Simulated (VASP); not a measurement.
# Counting the atoms in a cell of Yb

Yb (space group Fm3̄m, No. 225), with a = 5.387 Å. Cell and atoms were relaxed with r²SCAN in VASP.

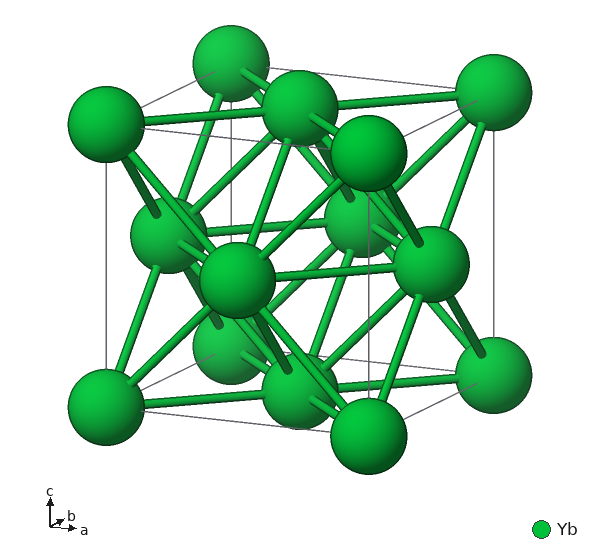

The picture shows more atoms than one cell owns: a corner is shared by eight cells, an edge by four and a face by two. That gives:

| element | place | drawn | share of each | atoms |
| --- | --- | --- | --- | --- |
| Yb | at a corner | 8 | 1/8 | 1 |
| Yb | on a face | 6 | 1/2 | 3 |

So the cell holds 4 Yb.

Its volume is 156.32 Å³ and the atoms in it weigh 692.22 u, so the density is 692.22 × 1.6605 / 156.32 = 7.35 g/cm³.

The run (VASP, cell relaxation, r2SCAN, spin-polarised, Yb, 1 atom, k-mesh 16×16×16, cutoff 520 eV) took 5.7 min on 4 MPI ranks of AMD EPYC 7R43 (Zen 3), shared host.
